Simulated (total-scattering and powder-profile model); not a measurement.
# G(r) of Zn₃N₂ with X-rays and with neutrons

Zn₃N₂ in the orthorhombic space group Cmcm, a = 3.370 Å, b = 5.839 Å and c = 11.889 Å (computed by DFT). Both functions were computed from this structure, cut at Q = 30 Å⁻¹.

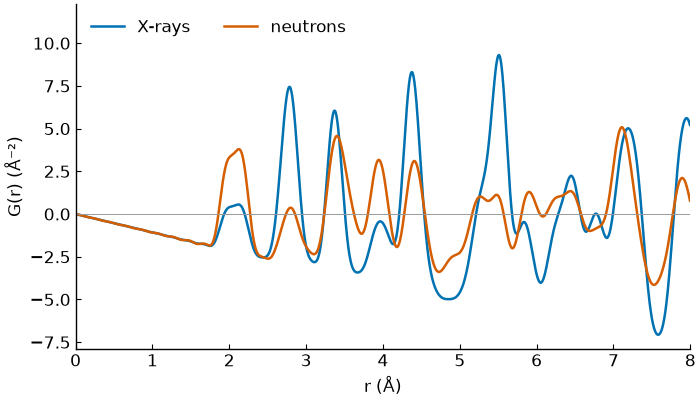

Every pair of atoms contributes at the same distance to both curves, but not with the same weight, since it counts by the product of what both atoms scatter. N–N pairs, nearest at 3.37 Å, have a weight of 0.11 with X-rays and 1.71 with neutrons (1 would be a pair of average scatterers). X-rays weigh atoms by their electrons (Zn 30 and N 7), neutrons by nuclear scattering lengths (Zn 5.7 fm and N 9.4 fm). The structure is taken as given: this run doesn't tell whether it is the form that the compound takes at room conditions.
